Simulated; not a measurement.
Read the following structure.

```cif
data_structure
_symmetry_space_group_name_H-M 'P 1'
_symmetry_Int_Tables_number 1
_cell_length_a 4.2250
_cell_length_b 4.2250
_cell_length_c 5.9621
_cell_angle_alpha 90.000
_cell_angle_beta 90.000
_cell_angle_gamma 90.000
_cell_volume 106.43
loop_
_atom_site_label
_atom_site_type_symbol
_atom_site_fract_x
_atom_site_fract_y
_atom_site_fract_z
_atom_site_occupancy
In1 In 0.50000 0.50000 0.50000 1
Ga1 Ga 0.00000 0.00000 0.00000 1
As1 As 0.00000 0.50000 0.76848 1
As2 As 0.50000 0.00000 0.23153 1
```

Interpret the file: composition, symmetry and coordination.

Formula: InGaAs2. Space group: P-4m2 (No. 115). Lattice: primitive tetragonal. In the cell are 1 In, 1 Ga, 2 As, which makes 1 formula unit. The polyhedra are GaAs4 tetrahedra and InAs4 tetrahedra; they share corners. Each In atom has four As in a tetrahedral arrangement at 2.65 Å around it. The neighbours of Ga are four As in a tetrahedral arrangement at 2.52 Å. Each As atom has two In and two Ga in a tetrahedral arrangement (2.65 Å to In, 2.52 Å to Ga) around it. The bonds build a three-dimensional framework.

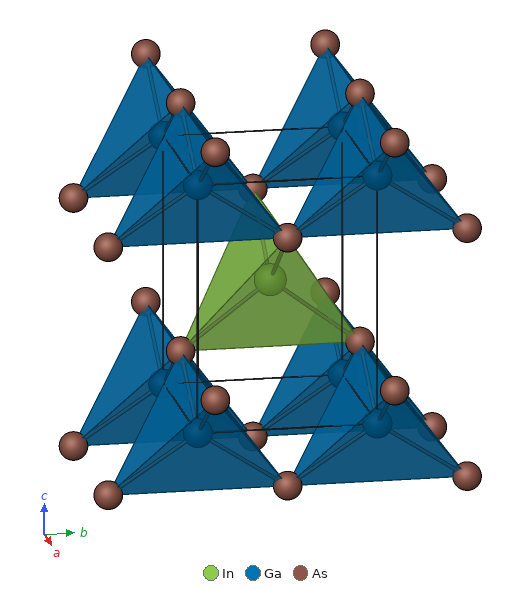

The crystal in a polyhedral representation, seen slightly off an axis. Lines trace the edges of the conventional unit cell. Some atoms of the next cells are drawn as well.

Provenance: a structure listed in the Materials Project. Earlier steps of the study may have refined or changed the cell and positions. It was run through an electronic-structure code as a DFT input.

Cost: the PBE single point behind this (16 atoms in its input) took 19 s on 4 threads (processor not recorded). The command was `dft run input.yaml --threads 4 --pin off --max-ram 5120MiB --backend cpu --events-out ev --progress --plain --runs-dir out`. The program was a development build.
